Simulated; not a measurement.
## C3H9NOZn: molecular dynamics

C3H9NOZn, SMILES CC(C)[O][Zn][NH2], computed with RKS revPBE/6-31G*.

The geometry comes from this level: PBE0-D4/def2-TZVP. Figures and captions count atoms from 1; the log counts them from 0 in places.

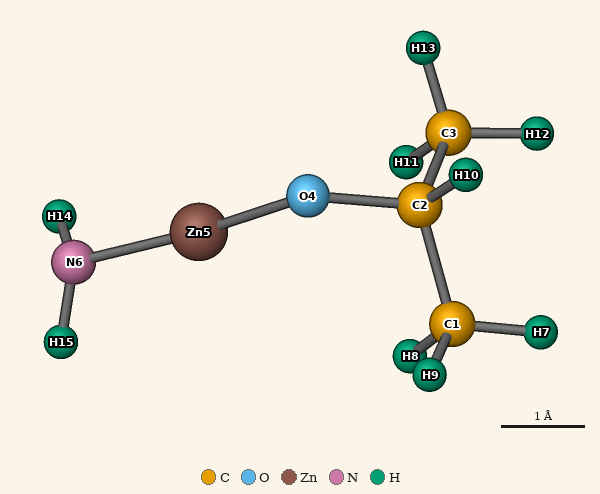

*The input geometry (ball-and-stick view, seen at a tilt; atoms are numbered from 1 in the order of the input). Sticks mark near contacts.*

Bond lengths as drawn: C–C 1.52 Å, C–H 1.09 to 1.10 Å, C–O 1.40 Å, H–N 1.01 Å, N–Zn 1.81 Å and O–Zn 1.77 Å.

The input
```yaml
crystal:
  periodic: [false, false, false]
  atoms:
    - {symbol: C, position_ang: [-0.527179, -1.242468, 1.153961]}
    - {symbol: C, position_ang: [0.661491, -0.308895, 1.003752]}
    - {symbol: C, position_ang: [1.578538, -0.753796, -0.122493]}
    - {symbol: O, position_ang: [0.251799, 1.021422, 0.838778]}
    - {symbol: Zn, position_ang: [-0.687783, 1.597979, -0.551638]}
    - {symbol: N, position_ang: [-1.633382, 2.436594, -1.847897]}
    - {symbol: H, position_ang: [-0.212347, -2.265161, 1.378860]}
    - {symbol: H, position_ang: [-1.107469, -1.269419, 0.222794]}
    - {symbol: H, position_ang: [-1.181961, -0.896512, 1.956011]}
    - {symbol: H, position_ang: [1.236676, -0.337822, 1.941370]}
    - {symbol: H, position_ang: [1.028702, -0.773840, -1.072344]}
    - {symbol: H, position_ang: [1.976302, -1.757317, 0.051564]}
    - {symbol: H, position_ang: [2.416370, -0.061448, -0.225324]}
    - {symbol: H, position_ang: [-1.206857, 2.469072, -2.763415]}
    - {symbol: H, position_ang: [-2.592911, 2.141620, -1.963978]}
basis:
  gaussian: {orbitals: "6-31G*"}
hamiltonian: {xc: {name: revPBE}}
md: {timestep: 2 fs, n_steps: 30, ensemble: nvt_nose_hoover, temperature: 300, initial_velocities: maxwell_boltzmann, seed: 104}
```

Hardware: 4 threads of Arm Neoverse V2, 23 GiB of memory available, shared host.

Launched with:
```bash
dft run in.yaml --threads 4 --pin off --events-out ev --progress --plain --max-ram 11315MiB
```

Log
```
Functional definition: revPBE
  name "revPBE"
  cite "Zhang & Yang, Phys. Rev. Lett. 80, 890 (1998) doi:10.1103/PhysRevLett.80.890"
  cite "Perdew, Burke & Ernzerhof, Phys. Rev. Lett. 77, 3865 (1996) doi:10.1103/PhysRevLett.77.3865"
  parameter kappa = 1.245
  parameter beta = 0.06672455060314922
  exchange = pbe_x(kappa = kappa, mu = beta*pi^2/3)
  correlation = pbe_c(beta = beta)
1602 factors; their error is unknown
mean field evaluation 1: about -55178.4025 eV, gradient 1.1e2 eV
mean field evaluation 2: about -55075.0422 eV, gradient 2.3e2 eV
mean field evaluation 4: about -55200.2397 eV, gradient 2.2e1 eV
mean field evaluation 8: about -55201.1098 eV, gradient 2.5e-1 eV
mean field evaluation 16: about -55201.0250 eV, gradient 3.2e-3 eV
mean field -55201.02501471 eV, -2028.6002526918 hartree, gradient 6.5e-5 eV, S^2 0.000000; 0 other end points of the search recorded, 0 dependent functions left out
the calculation of the forces begins
reference -55201.02507521 eV, -2028.6002549155 hartree; 36, 36 occupied and 93, 93 virtual orbitals, 1602 factors
md step     0: t =     0.00 fs  T =   300.0 K  F+E_penalty+E_count = -55201.02501471 eV  E_kin = 0.504114 eV  conserved = -55200.52090071 eV  (30 SCF iters)
these checks for a lower state are left out or cut short: starts, cluster_reference, orbital_swaps, neighbouring_geometries, increment
1602 factors; their error is unknown
mean field -55200.92641166 eV, -2028.5966290967 hartree, gradient 1.2e-5 eV, S^2 0.000000; 0 other end points of the search recorded, 0 dependent functions left out
the calculation of the forces begins
reference -55200.92647211 eV, -2028.5966313182 hartree; 36, 36 occupied and 93, 93 virtual orbitals, 1602 factors
md step     1: t =     2.00 fs  T =   252.7 K  F+E_penalty+E_count = -55200.92641166 eV  E_kin = 0.424636 eV  conserved = -55200.50178197 eV  (32 SCF iters)
[... from here on the SCF iterations and repeated set-up lines of each step are left out, up to the last step ...]
md step     2: t =     4.00 fs  T =   183.1 K  F+E_penalty+E_count = -55200.80704792 eV  E_kin = 0.307612 eV  conserved = -55200.49949389 eV  (32 SCF iters)
md step     3: t =     6.00 fs  T =   143.8 K  F+E_penalty+E_count = -55200.74100963 eV  E_kin = 0.241692 eV  conserved = -55200.49949657 eV  (32 SCF iters)
md step     4: t =     8.00 fs  T =   136.1 K  F+E_penalty+E_count = -55200.72946942 eV  E_kin = 0.228782 eV  conserved = -55200.50106783 eV  (32 SCF iters)
md step     5: t =    10.00 fs  T =   156.8 K  F+E_penalty+E_count = -55200.76242338 eV  E_kin = 0.263558 eV  conserved = -55200.49956383 eV  (32 SCF iters)
md step     6: t =    12.00 fs  T =   188.7 K  F+E_penalty+E_count = -55200.83094396 eV  E_kin = 0.317029 eV  conserved = -55200.51510040 eV  (32 SCF iters)
md step     7: t =    14.00 fs  T =   155.4 K  F+E_penalty+E_count = -55200.75878642 eV  E_kin = 0.261060 eV  conserved = -55200.49948529 eV  (33 SCF iters)
md step     8: t =    16.00 fs  T =   138.6 K  F+E_penalty+E_count = -55200.73202323 eV  E_kin = 0.232913 eV  conserved = -55200.50145445 eV  (32 SCF iters)
md step     9: t =    18.00 fs  T =   126.5 K  F+E_penalty+E_count = -55200.71756513 eV  E_kin = 0.212627 eV  conserved = -55200.50790779 eV  (32 SCF iters)
md step    10: t =    20.00 fs  T =   125.9 K  F+E_penalty+E_count = -55200.70295920 eV  E_kin = 0.211540 eV  conserved = -55200.49508550 eV  (32 SCF iters)
md step    11: t =    22.00 fs  T =   171.5 K  F+E_penalty+E_count = -55200.79316502 eV  E_kin = 0.288135 eV  conserved = -55200.50963561 eV  (32 SCF iters)
md step    12: t =    24.00 fs  T =   182.7 K  F+E_penalty+E_count = -55200.80131924 eV  E_kin = 0.306945 eV  conserved = -55200.50020514 eV  (33 SCF iters)
md step    13: t =    26.00 fs  T =   196.7 K  F+E_penalty+E_count = -55200.83049802 eV  E_kin = 0.330530 eV  conserved = -55200.50721740 eV  (32 SCF iters)
md step    14: t =    28.00 fs  T =   195.3 K  F+E_penalty+E_count = -55200.82060825 eV  E_kin = 0.328170 eV  conserved = -55200.50125094 eV  (32 SCF iters)
md step    15: t =    30.00 fs  T =   178.6 K  F+E_penalty+E_count = -55200.79269152 eV  E_kin = 0.300179 eV  conserved = -55200.50291166 eV  (32 SCF iters)
md step    16: t =    32.00 fs  T =   160.2 K  F+E_penalty+E_count = -55200.75552912 eV  E_kin = 0.269257 eV  conserved = -55200.49820854 eV  (32 SCF iters)
md step    17: t =    34.00 fs  T =   167.0 K  F+E_penalty+E_count = -55200.77661085 eV  E_kin = 0.280583 eV  conserved = -55200.50955832 eV  (33 SCF iters)
md step    18: t =    36.00 fs  T =   142.5 K  F+E_penalty+E_count = -55200.71441981 eV  E_kin = 0.239471 eV  conserved = -55200.49008675 eV  (32 SCF iters)
md step    19: t =    38.00 fs  T =   173.3 K  F+E_penalty+E_count = -55200.78195673 eV  E_kin = 0.291197 eV  conserved = -55200.50765804 eV  (32 SCF iters)
md step    20: t =    40.00 fs  T =   196.6 K  F+E_penalty+E_count = -55200.81756467 eV  E_kin = 0.330398 eV  conserved = -55200.50624304 eV  (32 SCF iters)
md step    21: t =    42.00 fs  T =   207.8 K  F+E_penalty+E_count = -55200.82512014 eV  E_kin = 0.349245 eV  conserved = -55200.49743905 eV  (33 SCF iters)
md step    22: t =    44.00 fs  T =   236.4 K  F+E_penalty+E_count = -55200.88707274 eV  E_kin = 0.397201 eV  conserved = -55200.51427155 eV  (33 SCF iters)
md step    23: t =    46.00 fs  T =   207.2 K  F+E_penalty+E_count = -55200.82028352 eV  E_kin = 0.348102 eV  conserved = -55200.49949597 eV  (32 SCF iters)
md step    24: t =    48.00 fs  T =   174.0 K  F+E_penalty+E_count = -55200.76156239 eV  E_kin = 0.292318 eV  conserved = -55200.49915367 eV  (32 SCF iters)
md step    25: t =    50.00 fs  T =   151.1 K  F+E_penalty+E_count = -55200.72441945 eV  E_kin = 0.253944 eV  conserved = -55200.50270022 eV  (32 SCF iters)
md step    26: t =    52.00 fs  T =   132.4 K  F+E_penalty+E_count = -55200.68568488 eV  E_kin = 0.222503 eV  conserved = -55200.49752800 eV  (32 SCF iters)
md step    27: t =    54.00 fs  T =   137.3 K  F+E_penalty+E_count = -55200.68909500 eV  E_kin = 0.230766 eV  conserved = -55200.49480394 eV  (32 SCF iters)
md step    28: t =    56.00 fs  T =   170.7 K  F+E_penalty+E_count = -55200.75962522 eV  E_kin = 0.286855 eV  conserved = -55200.51179619 eV  (32 SCF iters)
md step    29: t =    58.00 fs  T =   166.0 K  F+E_penalty+E_count = -55200.73001362 eV  E_kin = 0.278884 eV  conserved = -55200.49305028 eV  (32 SCF iters)
these checks for a lower state are left out or cut short: starts, cluster_reference, orbital_swaps, neighbouring_geometries, increment
1602 factors; their error is unknown
mean field -55200.78694460 eV, -2028.5915037766 hartree, gradient 1.4e-5 eV, S^2 0.000000; 0 other end points of the search recorded, 0 dependent functions left out
the calculation of the forces begins
reference -55200.78700501 eV, -2028.5915059967 hartree; 36, 36 occupied and 93, 93 virtual orbitals, 1602 factors
1602 factors; their error is unknown
mean field evaluation 256: about -55196.4488 eV, gradient 4.6e1 eV
mean field -55200.78694460 eV, -2028.5915037766 hartree, gradient 3.5e-5 eV, S^2 0.000000; 1 other end points of the search recorded, 0 dependent functions left out
the calculation of the forces begins
reference -55200.78700501 eV, -2028.5915059967 hartree; 36, 36 occupied and 93, 93 virtual orbitals, 1602 factors
md step    30: t =    60.00 fs  T =   194.6 K  F+E_penalty+E_count = -55200.78694460 eV  E_kin = 0.327058 eV  conserved = -55200.50502303 eV  (33 SCF iters)
```

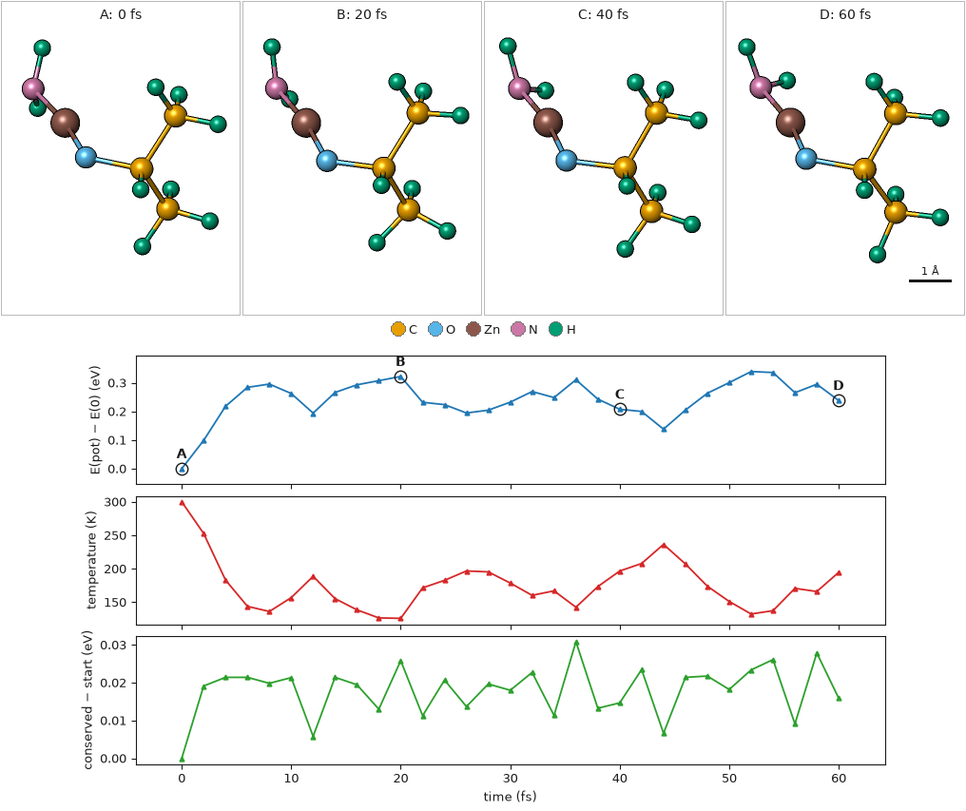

*Frames of the molecular dynamics (ball-and-stick, seen at a tilt) above the curves, on which the letters mark them.*

The trajectory kept here has 31 frames over 60 fs. The temperature starts at 300 K, ranges from 126 to 300 K and averages 175 K over the second half. The potential energy ends 0.238 eV above its first value. The conserved quantity stays within 0.031 eV. After an unweighted best fit of the last frame on the first, the root-mean-square displacement is 0.33 Å, and H15 has moved furthest (0.83 Å).

```
Total energy: -55200.78700501 eV, -2028.5915059967 hartree
Atom 0 at    -0.534695    -1.337756     1.224835 Å, force    -0.087816     0.156459    -0.677100 eV/Å
Atom 1 at     0.608548    -0.279468     0.990338 Å, force     0.341304     0.138820     1.131245 eV/Å
Atom 2 at     1.455384    -0.656726    -0.233745 Å, force    -1.111450    -0.302679    -0.885643 eV/Å
Atom 3 at     0.226488     1.112237     0.882368 Å, force     0.073711    -1.046936     1.076930 eV/Å
Atom 4 at    -0.646787     1.584894    -0.533217 Å, force    -1.088509     0.469965    -1.582275 eV/Å
Atom 5 at    -1.644526     2.363726    -1.892701 Å, force     1.192154     0.504782    -0.279556 eV/Å
Atom 6 at    -0.076004    -2.365305     1.338302 Å, force    -0.362542     0.688425    -0.285860 eV/Å
Atom 7 at    -1.220696    -1.307489     0.325281 Å, force     0.336224    -0.319754     0.538628 eV/Å
Atom 8 at    -1.163357    -1.173479     2.128366 Å, force     0.327243     0.293235    -0.218965 eV/Å
Atom 9 at     1.212379    -0.324154     1.932784 Å, force     0.128760     0.053486    -0.393855 eV/Å
Atom 10 at     0.722967    -0.612854    -1.111212 Å, force     0.683721    -0.183085     0.457784 eV/Å
Atom 11 at     1.845899    -1.697330    -0.188529 Å, force     0.114145     0.347876    -0.042270 eV/Å
Atom 12 at     2.236857     0.085688    -0.464349 Å, force     0.152541    -0.138154     0.277777 eV/Å
Atom 13 at    -0.999621     2.956782    -2.496235 Å, force    -0.808172    -0.658416     0.627254 eV/Å
Atom 14 at    -2.116503     1.735295    -2.562014 Å, force     0.108687    -0.004025     0.255905 eV/Å
Dipole moment:     0.140799    -0.320335    -0.291765 e Å
```

Trajectory as extended XYZ (Å, eV, eV/Å), 7 of the 31 frames kept, from step=0 to step=30
```
15
Properties=species:S:1:pos:R:3:forces:R:3 step=0 time_fs=0.0 energy=-55201.02501 temperature=300.0
C    -0.5272   -1.2425    1.1540   -0.1566  -0.1773   0.0543
C     0.6615   -0.3089    1.0038    0.0499  -0.1931   0.0015
C     1.5785   -0.7538   -0.1225    0.1643  -0.1001  -0.1423
O     0.2518    1.0214    0.8388   -0.2902   1.1126  -0.0534
Zn   -0.6878    1.5980   -0.5516    0.0165  -0.2522  -0.0729
N    -1.6334    2.4366   -1.8479    0.4211   0.1538   0.7950
H    -0.2123   -2.2652    1.3789    0.0730  -0.3927   0.0969
H    -1.1075   -1.2694    0.2228   -0.2117   0.0099  -0.3099
H    -1.1820   -0.8965    1.9560   -0.2598   0.1037   0.2928
H     1.2367   -0.3378    1.9414    0.1981   0.0025   0.3279
H     1.0287   -0.7738   -1.0723   -0.1791   0.0178  -0.3273
H     1.9763   -1.7573    0.0516    0.1812  -0.3675   0.0314
H     2.4164   -0.0614   -0.2253    0.3214   0.2380  -0.0600
H    -1.2069    2.4691   -2.7634    0.2357   0.0165  -0.5476
H    -2.5929    2.1416   -1.9640   -0.5639  -0.1717  -0.0864
15
Properties=species:S:1:pos:R:3:forces:R:3 step=5 time_fs=10.0 energy=-55200.76242 temperature=156.8
C    -0.5352   -1.2100    1.1895   -0.0526  -0.6859  -1.1083
C     0.6925   -0.3288    1.0128   -0.3588   0.5194  -0.7929
C     1.6124   -0.7591   -0.1797   -1.0511   0.0490   1.1577
O     0.1876    0.9988    0.8442    0.7482   0.4590   0.5410
Zn   -0.6764    1.6027   -0.5385   -1.0680   0.0758  -1.1853
N    -1.6577    2.4118   -1.8760   -0.0864  -0.3003   1.6783
H    -0.3466   -2.2693    1.4075    0.1824  -0.1879   0.3107
H    -0.9909   -1.2044    0.1876   -0.4798  -0.1382  -0.2396
H    -1.2842   -0.7961    1.8650    0.0504   0.1693   0.4913
H     1.2629   -0.3151    1.9193    0.7779   0.0869   1.0648
H     0.9370   -0.7916   -1.0316   -0.0368  -0.0616  -0.8162
H     2.0084   -1.7601    0.0046    0.2668  -0.3582  -0.0909
H     2.4237   -0.0500   -0.3475    0.2280   0.2483  -0.0113
H    -1.1187    2.6005   -2.6852    0.8136   0.3775  -1.3407
H    -2.5930    2.1464   -2.1939    0.0663  -0.2532   0.3415
15
Properties=species:S:1:pos:R:3:forces:R:3 step=10 time_fs=20.0 energy=-55200.70296 temperature=125.9
C    -0.5667   -1.2289    1.1678    1.2584   0.4528   1.0294
C     0.7325   -0.3146    1.0276   -2.6109  -0.6567  -2.9996
C     1.5917   -0.7688   -0.2037    0.3301   0.6346   0.3174
O     0.1651    1.0043    0.8782    0.9119   0.3149   0.2205
Zn   -0.6783    1.6076   -0.5408   -0.2646  -0.1843  -0.5566
N    -1.6349    2.3906   -1.8738   -0.6947  -0.5696   1.2577
H    -0.3768   -2.2316    1.5857    0.0695  -0.2582  -0.3541
H    -1.1217   -1.2591    0.2166    0.0950  -0.1234  -0.0463
H    -1.1615   -0.7027    1.9237   -0.4139   0.0021   0.0493
H     1.3434   -0.2850    1.8898    0.7990  -0.1540   1.4923
H     1.0671   -0.8300   -1.1576   -0.8663   0.0486  -0.2183
H     2.1022   -1.7319   -0.1150    0.0125  -0.4180   0.5062
H     2.3829   -0.0399   -0.4016    0.3791   0.3807   0.1709
H    -1.1225    2.7522   -2.6478    0.5451   0.3895  -1.0210
H    -2.5028    1.9458   -2.2139    0.4501   0.1410   0.1523
15
Properties=species:S:1:pos:R:3:forces:R:3 step=15 time_fs=30.0 energy=-55200.79269 temperature=178.6
C    -0.5388   -1.2294    1.2029   -0.5955  -0.8282  -0.4481
C     0.6717   -0.3303    0.9571   -0.9537   0.3208  -0.8047
C     1.5873   -0.7433   -0.2261   -1.1138   0.2104   1.0851
O     0.1932    1.0258    0.9214   -0.0407   0.3223  -0.9088
Zn   -0.6833    1.6097   -0.5503    1.2113  -0.6219   1.1642
N    -1.5989    2.3733   -1.8472   -0.9115   0.1024  -0.7995
H    -0.3148   -2.2695    1.5302    0.2003   0.2924   0.1809
H    -1.1560   -1.3821    0.2909    0.0752   0.2694  -0.1508
H    -1.1937   -0.7317    1.9361    0.0801  -0.1704   0.1857
H     1.2537   -0.4005    1.8349    1.1678   0.0869   1.6229
H     0.9265   -0.8228   -1.0944    0.2461  -0.0920  -0.6749
H     2.0414   -1.7056    0.0317    0.1543  -0.3323  -0.2946
H     2.3625    0.0127   -0.3314    0.3188   0.2649  -0.3536
H    -1.1800    2.8513   -2.6556    0.1142  -0.1814   0.2702
H    -2.3112    1.7238   -2.2169    0.0472   0.3564  -0.0740
15
Properties=species:S:1:pos:R:3:forces:R:3 step=20 time_fs=40.0 energy=-55200.81756 temperature=196.6
C    -0.5430   -1.2694    1.2171   -0.0964  -0.4632  -0.3758
C     0.6097   -0.3202    0.9352    0.2475   0.9038   0.2043
C     1.5338   -0.7050   -0.2141   -0.3194  -0.8036  -1.2045
O     0.2231    1.0604    0.9169   -0.5904   0.0972  -0.7276
Zn   -0.6730    1.6037   -0.5456    0.7717  -0.3678   0.8500
N    -1.6116    2.3628   -1.8506    0.2106   0.8081  -1.2702
H    -0.1072   -2.2442    1.5544   -0.4723   0.1555  -0.4084
H    -1.1475   -1.3740    0.2852   -0.0922  -0.3358   0.3501
H    -1.1825   -0.8948    2.0386    0.0955   0.0769  -0.1652
H     1.2352   -0.4001    1.8042    0.8192   0.0611   1.1191
H     1.0496   -0.8341   -1.2143   -0.3931   0.1575   0.3039
H     1.9910   -1.6912   -0.0327    0.2030  -0.0660   0.1622
H     2.3278    0.0181   -0.4072    0.3170   0.3580   0.3885
H    -1.0757    2.8960   -2.5944   -0.6010  -0.7152   0.9071
H    -2.2012    1.6851   -2.3473   -0.0997   0.1336  -0.1334
15
Properties=species:S:1:pos:R:3:forces:R:3 step=25 time_fs=50.0 energy=-55200.72442 temperature=151.1
C    -0.5552   -1.3222    1.2069    0.3816  -0.0529   0.4987
C     0.6101   -0.2621    0.9884   -0.4020  -1.3049  -1.4299
C     1.4812   -0.6985   -0.2518   -0.0610   0.3823   0.6152
O     0.2247    1.0975    0.8758    0.0560  -0.3093   0.9453
Zn   -0.6532    1.5927   -0.5307   -1.0624   0.2476  -1.3665
N    -1.6484    2.3612   -1.8825    1.5907   0.8409  -0.2705
H    -0.0949   -2.3307    1.4161   -0.1913   0.6499   0.0639
H    -1.2717   -1.5278    0.3657    0.4980   0.6491   0.1169
H    -1.1413   -1.0121    2.0981   -0.0182  -0.1996  -0.1750
H     1.2810   -0.3056    1.8566    0.0374  -0.1835   0.3575
H     0.9224   -0.7319   -1.2329    0.3053   0.0468   0.7110
H     2.0119   -1.6494   -0.0625   -0.2977  -0.1910  -0.1658
H     2.2714    0.0599   -0.2611    0.2467   0.2624  -0.6239
H    -0.9460    2.8952   -2.4905   -1.1323  -0.6610   0.6216
H    -2.1724    1.7678   -2.5346    0.0492  -0.1767   0.1015
15
Properties=species:S:1:pos:R:3:forces:R:3 step=30 time_fs=60.0 energy=-55200.78694 temperature=194.6
C    -0.5347   -1.3378    1.2248   -0.0878   0.1565  -0.6771
C     0.6085   -0.2795    0.9903    0.3413   0.1388   1.1312
C     1.4554   -0.6567   -0.2337   -1.1115  -0.3027  -0.8856
O     0.2265    1.1122    0.8824    0.0737  -1.0469   1.0769
Zn   -0.6468    1.5849   -0.5332   -1.0885   0.4700  -1.5823
N    -1.6445    2.3637   -1.8927    1.1922   0.5048  -0.2796
H    -0.0760   -2.3653    1.3383   -0.3625   0.6884  -0.2859
H    -1.2207   -1.3075    0.3253    0.3362  -0.3198   0.5386
H    -1.1634   -1.1735    2.1284    0.3272   0.2932  -0.2190
H     1.2124   -0.3242    1.9328    0.1288   0.0535  -0.3939
H     0.7230   -0.6129   -1.1112    0.6837  -0.1831   0.4578
H     1.8459   -1.6973   -0.1885    0.1141   0.3479  -0.0423
H     2.2369    0.0857   -0.4643    0.1525  -0.1382   0.2778
H    -0.9996    2.9568   -2.4962   -0.8082  -0.6584   0.6273
H    -2.1165    1.7353   -2.5620    0.1087  -0.0040   0.2559
```

Key numbers

```csv
quantity,value
outcome,finished
mean temperature over the second half,175 K
trajectory,"30 steps, 60 fs"
ensemble,nvt_nose_hoover
temperature in the input,300 K
time step,2 fs
potential energy (last step),−55200.7870 eV
SCF solution under orbital rotations (last step),stable
largest force (length of the vector) (last step),1.977 eV/Å
dipole moment (last step),2.19 D
wall time,68 s (CPU time 4.3 min)
peak memory,0.73 GiB
```

So short a trajectory is not equilibrated. The temperature stays far from the 300 K of the thermostat over the second half: the run isn't equilibrated.
